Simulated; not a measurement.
Single-point calculation of AlBSiH3SOF

- system: AlBSiH3SOF
- method: RKS r2SCAN-d4/aug-cc-pVTZ

The geometry comes from this level: PBE0-D4/def2-TZVP. Figures and captions count atoms from 1; the log counts them from 0 in places.

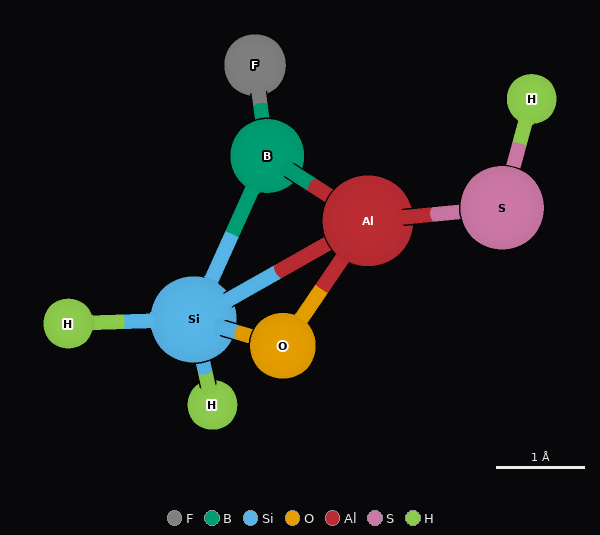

**Figure 1.** The input geometry (ball-and-stick view, seen at a tilt). Sticks mark near contacts.

The input
```yaml
crystal:
  periodic: [false, false, false]
  atoms:
    - {symbol: F, position_ang: [1.806524, -0.136219, 1.961360]}
    - {symbol: B, position_ang: [0.986117, -0.184927, 0.947758]}
    - {symbol: Si, position_ang: [0.663761, -1.370228, -0.705009]}
    - {symbol: O, position_ang: [-0.608288, -0.396049, -1.155626]}
    - {symbol: Al, position_ang: [-0.706853, 0.836604, 0.058417]}
    - {symbol: S, position_ang: [-2.225334, 2.396794, -0.033682]}
    - {symbol: H, position_ang: [1.733000, -1.384190, -1.742206]}
    - {symbol: H, position_ang: [0.214671, -2.767632, -0.450091]}
    - {symbol: H, position_ang: [-1.775097, 2.959546, 1.101978]}
basis:
  gaussian: {orbitals: aug-cc-pVTZ}
hamiltonian: {xc: {name: r2SCAN}, dispersion: d4, pseudopotentials: {relativity: scalar}}
output: {forces: true}
```

Machine: 4 threads of Arm Neoverse V2, 23 GiB of memory available, shared host.

Launched with:
```bash
dft run in.yaml --threads 4 --pin off --events-out ev --progress --plain --max-ram 10444MiB
```

Log
```
Functional definition: r2SCAN
  name "r2SCAN"
  cite "Furness, Kaplan, Ning, Perdew & Sun, J. Phys. Chem. Lett. 11, 8208 (2020) doi:10.1021/acs.jpclett.0c02405"
  cite "Furness, Kaplan, Ning, Perdew & Sun, J. Phys. Chem. Lett. 11, 9248 (2020) doi:10.1021/acs.jpclett.0c03077"
  parent r2scan
  parameter k0 = 0.174
  parameter k1 = 0.065
  parameter a1 = 4.9479
  exchange = r2scan_x(k0 = k0, k1 = k1, a1 = a1)
  correlation = r2scan_c
1875 factors; their error is unknown
mean field evaluation 1: about -30847.4450 eV, gradient 7.2e1 eV
mean field evaluation 2: about -30756.3248 eV, gradient 1.9e2 eV
mean field evaluation 4: about -30855.9679 eV, gradient 2.1e1 eV
mean field evaluation 8: about -30856.7078 eV, gradient 1.7e-1 eV
mean field evaluation 16: about -30856.6653 eV, gradient 3.8e-3 eV
mean field -30856.66529882 eV, -1133.9615343326 hartree, gradient 8.5e-5 eV, S^2 0.000000; 0 other end points of the search recorded, 0 dependent functions left out
the calculation of the forces begins
reference -30856.66532719 eV, -1133.9615353751 hartree; 34, 34 occupied and 323, 323 virtual orbitals, 1875 factors
Total energy: -30856.72364128 eV, -1133.9636783787 hartree
Relativity: scalar
Atom 0 at     1.806524    -0.136219     1.961360 Å, force     0.107389     0.002167     0.129183 eV/Å
Atom 1 at     0.986117    -0.184927     0.947758 Å, force    -0.063801    -0.018569    -0.098813 eV/Å
Atom 2 at     0.663761    -1.370228    -0.705009 Å, force     0.238601    -0.176626     0.095576 eV/Å
Atom 3 at    -0.608288    -0.396049    -1.155626 Å, force    -0.229581     0.023348    -0.247557 eV/Å
Atom 4 at    -0.706853     0.836604     0.058417 Å, force     0.039175     0.120942     0.180289 eV/Å
Atom 5 at    -2.225334     2.396794    -0.033682 Å, force    -0.091471     0.071203    -0.031952 eV/Å
Atom 6 at     1.733000    -1.384190    -1.742206 Å, force     0.002712    -0.009155    -0.018569 eV/Å
Atom 7 at     0.214671    -2.767632    -0.450091 Å, force    -0.003845    -0.017076    -0.012758 eV/Å
Atom 8 at    -1.775097     2.959546     1.101978 Å, force     0.000820     0.003765     0.004603 eV/Å
Dipole moment:     0.180887     0.076986     0.293849 e Å
```

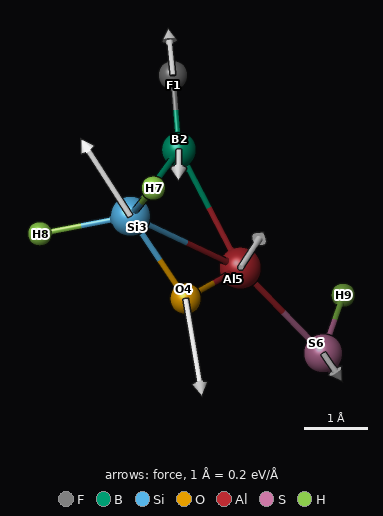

**Figure 2.** Forces on the atoms as white arrows (ball-and-stick view, seen at a tilt; atoms are numbered from 1 in the order of the input); the smallest are left out. The largest act on O4 (0.34 eV/Å); Si3 (0.31 eV/Å); Al5 (0.22 eV/Å); F1 (0.17 eV/Å), among others. The geometry is not a stationary point of this energy.

Key numbers

```json
{"quantity": "outcome", "value": "converged"}
{"quantity": "total energy", "value": "−30856.7236 eV"}
{"quantity": "mean-field energy", "value": "−30856.6653 eV"}
{"quantity": "dispersion energy", "value": "−0.0583 eV"}
{"quantity": "SCF solution under orbital rotations", "value": "stable"}
{"quantity": "largest force (length of the vector)", "value": "0.338 eV/Å"}
{"quantity": "dipole moment", "value": "1.70 D"}
{"quantity": "wall time", "value": "12 s (CPU time 45 s)"}
{"quantity": "peak memory", "value": "0.78 GiB"}
```
